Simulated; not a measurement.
# Optical response of ZnSe

Stilleite (ZnSe), cubic, space group F4̄3m (No. 216), with a = 5.668 Å. The program computed the response with PBE, from independent transitions between the bands, on a mesh of 8 × 8 × 8 k-points, with Gaussian lines of 0.47 eV full width.

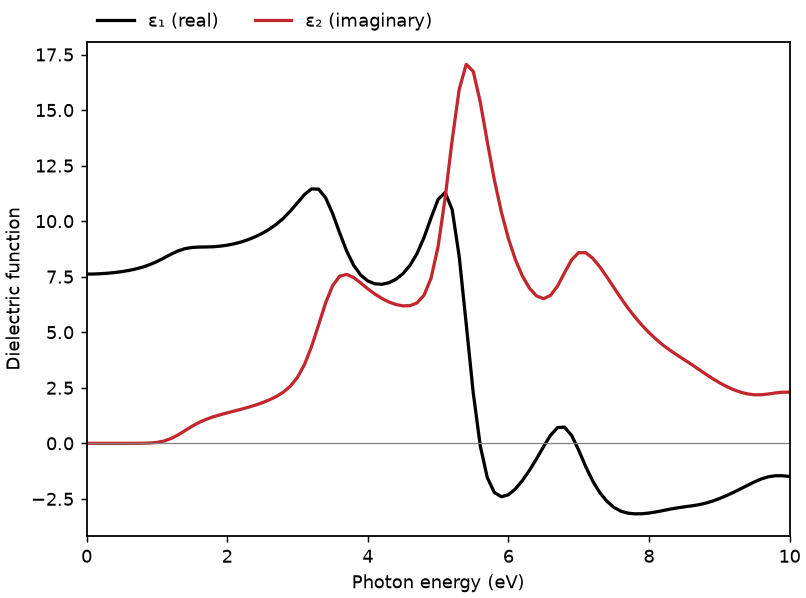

The curve of ε₁ starts from ε∞ = 7.62, which gives a refractive index of 2.76 for light well below the gap. ε₂ is largest at 5.4 eV, where it reaches 17.1, with further clear peaks at 3.7 and 7.0 eV. ε₁ first turns negative at 5.6 eV. The smallest vertical gap on the mesh is 1.29 eV.

Weak waves in the curves can still stem from the k-mesh. The attraction between electron and hole is left out; it would move strength to lower energies. Local fields are left out too. PBE as a rule gives too small a gap, so direct absorption probably starts at a higher energy in the real crystal.

Cost of the run (SCF and optical response, PBE, ZnSe, 2 atoms, k-mesh 7×7×7, cutoff 420 eV, dense mesh 8×8×8): 2.3 s of wall time on 16 threads of Arm Neoverse V2, shared host.
